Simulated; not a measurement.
**Dielectric function and optical constants of SnSe**

Aim: the dielectric function of SnSe, and the optical constants that follow from it. The cell comes from an older database entry, whose edges can differ from later determinations, mostly by under a per cent.

Main program and level: unnamed code; DFT, PBE, plane-wave PAW, default files, scalar-relativistic, independent-particle optical response without local fields.

The database entry behind the starting cell differs from later determinations by our own check (an axis about 0.9 % long against later determinations), so it need not match the best structure at ambient conditions.

**1. The structure**

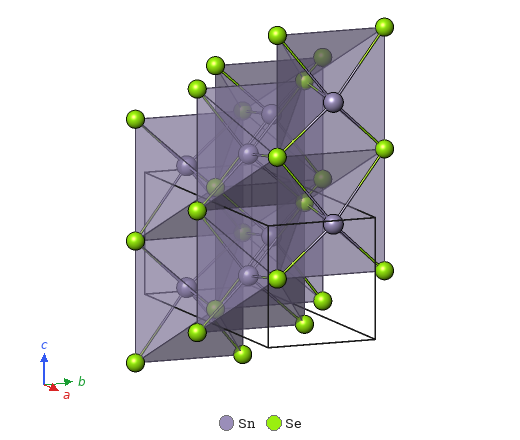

The cell as given, slightly off an axis (tin purple, selenium green). 1×1×2 cells are drawn. Some periodic images of atoms are drawn too.

**2. Spectrum**

With the density converged, the vertical transitions are summed over the zone.

The input, input.yaml:

```yaml
crystal:
  lattice:
    - [11.42, 0.0, 0.0]
    - [0.0, 4.19, 0.0]
    - [0.0, 0.0, 4.46]
  atoms:
    - { symbol: Sn, position: [0.877, 0.75, 0.909] }
    - { symbol: Sn, position: [0.623, 0.25, 0.409] }
    - { symbol: Sn, position: [0.377, 0.75, 0.591] }
    - { symbol: Sn, position: [0.123, 0.25, 0.091] }
    - { symbol: Se, position: [0.643, 0.75, 0.984] }
    - { symbol: Se, position: [0.857, 0.25, 0.484] }
    - { symbol: Se, position: [0.143, 0.75, 0.516] }
    - { symbol: Se, position: [0.357, 0.25, 0.016] }
kpoints:
  mp_grid: { grid: [2, 5, 5] }
scf:
  occupations: { method: fixed }
hamiltonian:
  xc: pbe
  pseudopotentials: { kind: paw }
output:
  optics:
    e_range: [0, 20]
    de: 0.05
    sigma: 0.1
    nscf_kmesh: { grid: [4, 6, 6] }
    bands: { spectra_wanted_up_to: 20 }
```

Launch:

```console
$ dft run input.yaml --threads 4 --pin off --max-ram 8192MiB --backend cpu --events-out ev --progress --plain --runs-dir out
```

Numbers of over 12 decimals in the logs are rounded to 6 here.

Output:

```text
Engine: dft, aarch64-unknown-linux-gnu
Pseudopotentials: kind: paw
Pseudopotential: Sn, paw, valence charge 14, recommended cutoff 420 eV (normal), Sn.paw
Pseudopotential: Se, paw, valence charge 16, recommended cutoff 420 eV (normal), Se.paw
Functional definition: PBE
  parameter kappa = 0.804
  parameter beta = 0.066725
  exchange = pbe_x(kappa = kappa, mu = beta*pi^2/3)
  correlation = pbe_c(beta = beta)
Crystal: 8 atoms, lattice volume = 213.410 Å³
Basis set: ecut = 420 eV, 4163 PW (Γ)
Bands: 72, of which v1, the nominal top of the filled ones, is band 60 counted from 1 (59 counted from 0)
Symmetry: 8 space group operations
Space group: Pnma (ITA 62), of the structure as read, at distance tolerance 6.0e-5 Å
k-points: 18 of 50
Non-local potential: Sn, projectors of the file, l = 0: 2, l = 1: 2, l = 2: 2, l = 3: 2
Non-local potential: Se, projectors of the file, l = 0: 2, l = 1: 2, l = 2: 3, l = 3: 1
PAW form: soft (Blöchl's): semilocal exchange-correlation on the pseudo side does not see the compensation charge
PAW one-centre angular grid: Sn, 590 points (default); XC on 64 Gauss nodes
PAW one-centre angular grid: Se, 590 points (default); XC on 64 Gauss nodes
Initial density: superposition of atomic densities (neutral atoms: chi_scale 0, normalization atom), corrected by the library's trained network
Initial wavefunctions: pseudopotential atomic-orbital guess
Functional: x = pbe(κ = 0.804, μ = 0.219515), c = pbe(β = 0.066725)
SCF iter   1: F=—  HF=-45976.536993 eV  |F-HF|=—  |Δ(HF+E_count)|=         —  Δρ=1.28e-3  dr2=3.87e-3  ethr=1.77e-3  ⟨swp⟩=4.9  Hψ=4049  notcnv=0  defer=172
preconditioner: auto → Resta (q_TF=auto, 2.479 Å⁻¹)  ε∞=2.8  [insulator: Δε(μ)=0.871 eV  Ē_g=16.748 eV  n_scr=56 (ndim 8)  ℏωp=22.7 eV  f_vac=0.001  ε∞_Penn≈2.8]
SCF iter   2: F=—  HF=-45976.534307 eV  |F-HF|=—  |Δ(HF+E_count)|=   2.69e-3  Δρ=6.58e-4  dr2=8.15e-4  ethr=3.23e-6  ⟨swp⟩=2.2  Hψ=2613  notcnv=0  defer=180
SCF iter   3: F=—  HF=-45976.534593 eV  |F-HF|=—  |Δ(HF+E_count)|=   2.86e-4  Δρ=2.67e-4  dr2=1.12e-4  ethr=6.79e-7  ⟨swp⟩=2.0  Hψ=1952  notcnv=0  defer=180
SCF iter   4: F=—  HF=-45976.534679 eV  |F-HF|=—  |Δ(HF+E_count)|=   8.55e-5  Δρ=8.22e-5  dr2=1.27e-5  ethr=9.37e-8  ⟨swp⟩=2.4  Hψ=1836  notcnv=0  defer=143
SCF iter   5: F=—  HF=-45976.534686 eV  |F-HF|=—  |Δ(HF+E_count)|=   7.50e-6  Δρ=1.86e-5  dr2=8.49e-7  ethr=1.06e-8  ⟨swp⟩=2.0  Hψ=2136  notcnv=0  defer=106
SCF iter   6: F=—  HF=-45976.534663 eV  |F-HF|=—  |Δ(HF+E_count)|=   2.32e-5  Δρ=7.99e-6  dr2=1.16e-7  ethr=7.07e-10  ⟨swp⟩=2.0  Hψ=2276  notcnv=0  defer=100
SCF iter   7: F=—  HF=-45976.534663 eV  |F-HF|=—  |Δ(HF+E_count)|=   1.12e-7  Δρ=1.85e-6  dr2=5.97e-9  ethr=9.64e-11  ⟨swp⟩=2.0  Hψ=1556  notcnv=0  defer=100
SCF iter   8: F=—  HF=-45976.534663 eV  |F-HF|=—  |Δ(HF+E_count)|=   2.56e-9  Δρ=4.24e-7  dr2=3.57e-10  ethr=4.98e-12  ⟨swp⟩=2.0  Hψ=2276  notcnv=0  defer=100
SCF iter   9: F=—  HF=-45976.534663 eV  |F-HF|=—  |Δ(HF+E_count)|=  4.29e-10  Δρ=8.82e-8  dr2=1.73e-11  ethr=1.00e-12  ⟨swp⟩=2.0  Hψ=1481  notcnv=0  defer=100
SCF iter  10: F=-45976.534663 eV  HF=-45976.534663 eV  |F-HF|=1.46e-11  |Δ(HF+E_count)|=  7.28e-12  Δρ=3.21e-8  dr2=2.60e-12  ethr=1.00e-12  ⟨swp⟩=10.1  Hψ=5883  notcnv=0
SCF 1 converged in 10 iterations: F = -45976.534663 eV  dr2 = 2.60e-12
  greatest PAW one-centre occupation: 1.000 electrons in one spin orbital (limit 2), on the Se atom at site 6 (counted from 0), in its partial waves of l = 2
NSCF: frozen V_eff on 48 k-points
output.optics: what the bands over the 167 summed would add to eps1, eps2 and the energy-loss function is held between a lower and an upper bound (6 Lanczos steps). eps1, eps2 and their loss function (loss_summed_bands) are given on every row as the summed bands alone make them. Along an axis, on a row where the two bounds hold the loss function to about 1 % of the greater of itself and 0.5 % of |1/eps|, its cell (loss_completed) is given, with the completed eps1 and eps2 that it is formed of (a cell that is left empty reads nan in the table and null in the record). The two bounds hold it so along every axis on all 401 rows up to 20.000 eV. [rest of the remark cut]
SCF converged after 10 iterations
Free energy (F): -45976.534663 eV
Harris-Foulkes:  -45976.534663 eV  (|F-HF|=1.46e-11)
Internal energy: -45976.534663 eV  (E = F + TS)
E sigma→0 (E₀):  -45976.534663 eV
Fermi energy:    8.958617 eV
--- Per-component energies (eV) ---
  E_band       = -1878.065051
  E_kinetic    = 1217.345718
  E_local      = -13279.344515  (includes V_loc(G=0)·N_el)
  E_nonlocal   = -2513.932208
  E_hartree    = 7002.803187
  E_xc         = -1950.538452
  E_vxc        = -780.066533  (∫ρ·V_xc dr)
  E_paw        = -24179.705248  (= ΣΔE_a)
  E_vpaw       = -527.671516  (= ΣTr[D̂ρ^β])
  E_aug_tail   = -0.002337  (compensation charges beyond the density's cutoff)
  E_ewald      = -12273.160808
  E_smearing   = -0.000000  (= −TS)
  E_closure    = 0.000000  (closes the sum)
  Σ components = -45976.534663   (vs F -45976.534663, Δ=0.00e0)
--- Band table (eV; the first three rows and the last of 18) ---
  k-point 0: bands = [... 56 lower, 7.4928, 7.8446, 8.2632, 8.4800, 9.8377, 12.0056, 12.0889, 12.1123, ... 8 higher]
  k-point 1: bands = [... 56 lower, 7.6161, 7.9203, 8.4502, 8.4890, 10.0098, 10.8585, 11.4652, 11.5955, ... 8 higher]
  k-point 2: bands = [... 56 lower, 7.9069, 8.3470, 8.8117, 8.9586, 10.0075, 10.1568, 10.5329, 10.8191, ... 8 higher]
  k-point 17: bands = [... 56 lower, 7.3032, 7.3032, 7.6899, 7.6899, 11.5487, 11.5487, 12.0268, 12.0268, ... 8 higher]
```

Run time: 6.8 min. Hardware: 4 threads of Arm Neoverse V1, shared host; peak memory 4 GiB.

In the SCF lines HF is the Harris–Foulkes energy and dr2 the Hartree energy of the density residual, in eV; the loop may stop once dr2 is under the threshold and the program's other checks hold. Hψ counts applications of the Hamiltonian.

This step gave:

| Quantity | Value |
| --- | --- |
| electronic dielectric constant ε∞, mean over x, y and z (by symmetry where fewer were run) | 21.32 |
| absorption onset, first axis (α over 10⁴ cm⁻¹, or the direct gap if that lies higher) | 1.121 eV |
| main peak of Im epsilon, first axis | 1.949 eV |
| centre of weight of the strongest loss peak in the window | 16.16 eV |
| photocurrent from vertical transitions in a film 500 nm thick on a perfect mirror (two passes), AM1.5G, no front reflection, all carriers collected | 55.81 mA/cm² |
| least direct gap on the mesh | 0.7155 eV |
| bands summed | 167 |
| spectra valid up to | 29.50 eV |
| program's estimate of the k-sum error in Im epsilon | 0.12 % |
| electrons in the f-sum | 63.39 |

The Im ε has structure finer than the step of the table below, so its rows give means over 2 eV, whole bins alone (the curve runs from 0 to 20 eV). Peaks (eV: height): E ∥ x 1.9: 25.4, 3.1: 20.9; E ∥ y 2.1: 44.8; E ∥ z 2.5: 34.8.

The Im ε by photon energy; means over each step:

```csv
photon energy (eV),E ∥ x,E ∥ y,E ∥ z
2,15.1,24.9,22.5
4,16.3,12.7,13.6
6,6.23,4.77,4.33
8,2.96,3.05,3.03
10,1.78,1.59,1.86
12,0.665,0.816,0.823
14,0.474,0.472,0.499
16,0.326,0.343,0.354
18,0.197,0.248,0.238
```

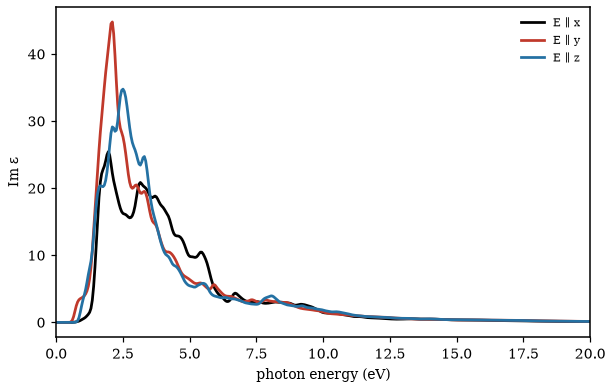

Im ε against photon energy.

Table of Re ε by photon energy:

```csv
photon energy (eV),E ∥ x,E ∥ y,E ∥ z
0,18.2,24.0,21.7
2,14.2,20.9,25.6
4,-1.33,-6.05,-7.86
6,-5.95,-3.46,-3.09
8,-1.70,-1.73,-1.18
10,-2.00,-1.68,-1.58
12,-0.904,-0.787,-0.822
14,-0.251,-0.232,-0.257
16,0.0421,0.0887,0.0762
18,0.278,0.284,0.276
20,0.520,0.485,0.498
```

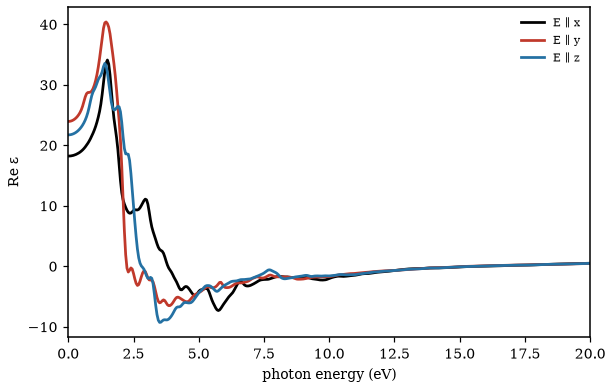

Re ε, plotted against photon energy.

The reflectivity at normal incidence has structure finer than the step of the table below, so its rows give means over 1 eV, whole bins alone (the curve runs from 0 to 20 eV). Peaks (eV: height): E ∥ x 1.9: 52.8, 5.9: 65.9, 11.1: 56.5; E ∥ y 2.1: 63.5, 10.2: 50.5; E ∥ z 3.5: 63.9, 11.1: 49.7.

The reflectivity at normal incidence by photon energy; means over each step:

```csv
photon energy (eV),E ∥ x (%),E ∥ y (%),E ∥ z (%)
1,43.5,49.2,47.4
2,50.4,59.9,54.1
3,47.4,56.8,59.6
4,52.5,57.4,61.7
5,53.1,53.9,54.9
6,62.1,49.8,50.5
7,49.3,45.1,42.2
8,42.5,40.4,36.9
9,44.1,46.4,42.0
10,52.9,48.8,44.1
11,54.6,46.9,47.9
12,53.8,43.8,45.6
13,43.2,41.8,41.0
14,34.2,34.1,33.9
15,28.6,26.3,26.4
16,21.2,17.9,18.9
17,14.8,12.3,13.4
18,9.48,8.94,9.38
19,5.17,5.71,5.72
```

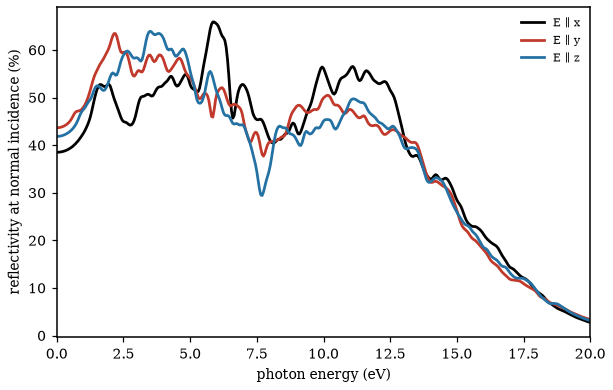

Reflectivity at normal incidence, plotted against photon energy.

The refractive index n and extinction k by photon energy:

```csv
photon energy (eV),"n, E ∥ x","k, E ∥ x","n, E ∥ y","k, E ∥ y"
0.0,4.27,0,4.90,0
2.5,3.74,2.17,3.64,3.80
5.0,1.81,2.72,1.30,2.45
7.5,0.898,1.72,0.932,1.66
10.0,0.489,1.50,0.548,1.41
12.5,0.297,0.876,0.394,0.907
15.0,0.386,0.487,0.400,0.460
17.5,0.516,0.226,0.548,0.254
20.0,0.727,0.0895,0.704,0.103
```

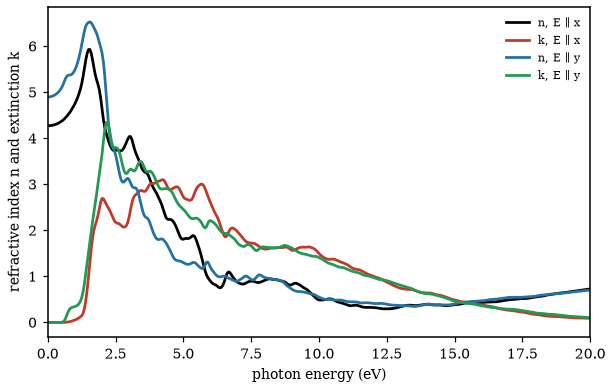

Refractive index n and extinction k, plotted against photon energy.

Table of loss function −Im 1/ε at q → 0 by energy loss; read off at these points:

```csv
energy loss (eV),E ∥ x,E ∥ y,E ∥ z
0.0,0,0,0
2.0,0.0303,0.0189,0.0195
4.0,0.0580,0.0692,0.0603
6.0,0.0814,0.132,0.158
8.0,0.256,0.242,0.234
10.0,0.238,0.296,0.314
12.0,0.524,0.636,0.608
14.0,1.59,1.67,1.53
16.0,3.00,2.75,2.71
16.6,3.11,2.49,2.59
18.0,1.68,1.73,1.76
20.0,0.453,0.566,0.528
```

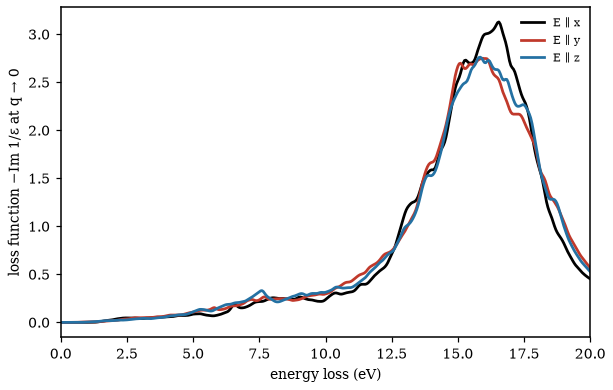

Loss function −Im 1/ε at q → 0 against energy loss.

Optical constants at common wavelengths, from n + ik = √ε:

```csv
wavelength (nm),n x,k x,R (%) x,1/α x,n y,k y,R (%) y,1/α y
1550,4.55,0.015,40.9,8.3 µm,5.37,0.284,47.2,435 nm
1064,5.00,0.105,44.4,803 nm,5.79,0.423,50.0,200 nm
800,5.93,1.298,52.3,49 nm,6.53,1.738,56.2,37 nm
532,3.80,2.370,47.0,18 nm,3.90,3.991,60.9,11 nm
405,4.02,2.481,48.7,13 nm,3.02,3.329,55.7,9.7 nm
248,1.81,2.723,52.7,7.2 nm,1.30,2.455,54.1,8.0 nm
193,0.78,1.998,56.3,7.7 nm,1.00,1.957,49.0,7.8 nm
```

Rows near the edge hang on the gap, which this functional as a rule makes too small, and phonon-assisted absorption is left out.

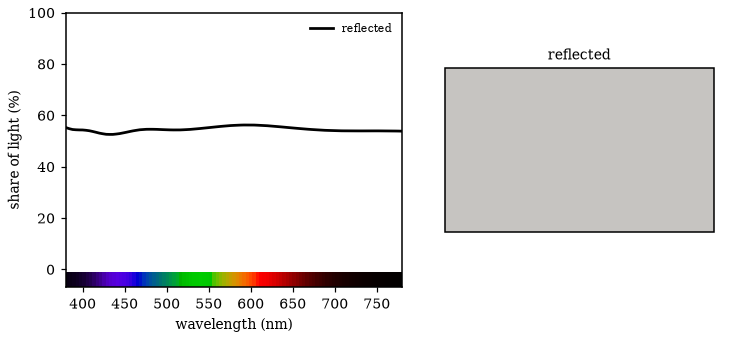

Light reflected across the visible range, with the colour that it makes of daylight (sRGB).

A polished face would reflect 55 % of daylight and look light grey (CIE x = 0.316, y = 0.333 under D65).

The f-sum over the summed bands holds 63.4 of the cell's 120 electrons outside the frozen cores. Up to 20 eV the strength has a mean oscillator energy of 3.8 eV, well above the main peak, so higher transitions carry much of it.

**3. Summary of results**

```json
{"electronic dielectric constant ε∞, mean over x, y and z (by symmetry where fewer were run) (independent particles)": "21.3", "absorption onset, first axis (α over 10⁴ cm⁻¹, or the direct gap if that lies higher)": "1.12 eV", "main peak of Im epsilon, first axis": "1.95 eV", "centre of weight of the strongest loss peak in the window, first axis": "16.2 eV", "photocurrent from vertical transitions in a film 500 nm thick on a perfect mirror (two passes), AM1.5G, no front reflection, all carriers collected": "55.8 mA/cm²"}
```

At this level (PBE, independent particles) SnSe has a mean ε∞ = 21.3 and n = 4.55 at 1550 nm (E ∥ x); absorption sets in near 1.1 eV, and Im ε peaks at 1.9 eV (E ∥ x). The absorption coefficient passes 10⁴ cm⁻¹ only at 1.12 eV, 0.41 eV above the least direct gap: the lowest transitions are weak or forbidden for this polarisation, or few states take part. Distinct maxima of Im ε, read by a parabola through the highest points, lie at 1.95 eV (25), 3.15 eV (21) and 6.71 eV (4.4) for E ∥ x. The static values by axis are 18.24 (x), 23.97 (y), 21.74 (z). The f-sum over the summed bands holds 63.4 of the cell's 120 electrons outside the frozen cores. Up to 20 eV the strength has a mean oscillator energy of 3.8 eV, well above the main peak, so higher transitions carry much of it. A polished face would reflect 55 % of daylight and look light grey (CIE x = 0.316, y = 0.333 under D65). Excitons and phonon-assisted transitions are missing, and so are local fields; PBE gaps are as a rule too small, which pulls the onset down and ε∞ up. In the base run ε includes the program's bounded estimate of what the bands above those summed add. Spin-orbit coupling is left out although heavy atoms are present. Besides steps told in other documents, this task had 1 step that ran out of time; those not told in a step above aren't shown.

[Logs are printed without paths, hosts, clocks, repeated set-up lines and the standing remarks that a program may print on its own settings, such as how far it seeks lower states.]

[Hosts, paths, dates, database ids (printed as entryN), source tags and the programs' standing remarks are cut or masked in the printed files.]
